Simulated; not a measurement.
# MgSnO3: the cost of one run

Program: an electronic-structure code. Level of theory: DFT PBE, scalar-relativistic, plane waves, PAW. These are calculated values, not measurements.

**1. The system as given**

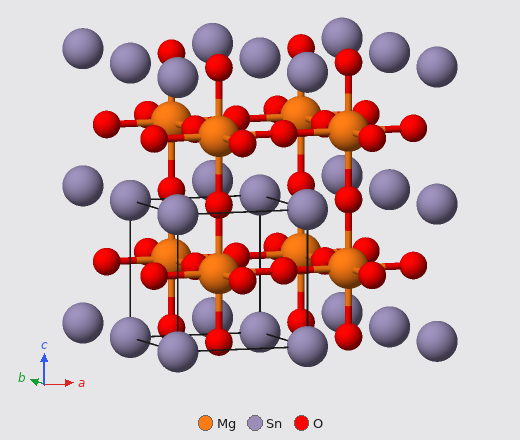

Start, viewed slightly off an axis; magnesium orange, tin purple, oxygen red. 2×2×2 cells are drawn. Atoms on the faces are drawn again on the opposite ones.

Coordinates:

```xyz
5
Lattice="3.9089 0.0000 0.0000 0.0000 3.9089 0.0000 0.0000 0.0000 3.9089" Properties=species:S:1:pos:R:3 pbc="T T T"
Mg    1.9544    1.9544    1.9544
Sn    0.0000    0.0000    0.0000
O     0.0000    1.9544    1.9544
O     1.9544    0.0000    1.9544
O     1.9544    1.9544    0.0000
```

Recipe of the guess: species swapped into a database cell of EuTiO3 (Pm-3m, No. 221), with Sn on the Eu sites and Mg on the Ti sites. Lengths come from tabulated atomic sizes and are only a guess.

**2. The guess as it stands, on a coarse mesh**

input.yaml reads:

```yaml
crystal:
  lattice:
    - [3.90888067, 0.0, 0.0]
    - [0.0, 3.90888067, 0.0]
    - [0.0, 0.0, 3.90888067]
  atoms:
    - { symbol: Mg, position: [0.5, 0.5, 0.5] }
    - { symbol: Sn, position: [0.0, 0.0, 0.0] }
    - { symbol: O, position: [0.0, 0.5, 0.5] }
    - { symbol: O, position: [0.5, 0.0, 0.5] }
    - { symbol: O, position: [0.5, 0.5, 0.0] }
basis:
  ecutwfc: 420
kpoints:
  mp_grid: { grid: [4, 4, 4] }
hamiltonian:
  xc: pbe
scf:
  occupations: { method: gaussian, width: 0.1 }
  lower_state_search: "off"
output:
  forces: true
  stress: true
  eigenvalues: true
```

Command:

```
> dft run input.yaml --threads 1 --pin off --max-ram 2560MiB --backend cpu --events-out ev --progress --plain --runs-dir out
```

Q: Estimate wall time and peak memory on 1 thread of Arm Neoverse V2, shared host.

About 1.3 s, with a peak of 0.29 GiB.
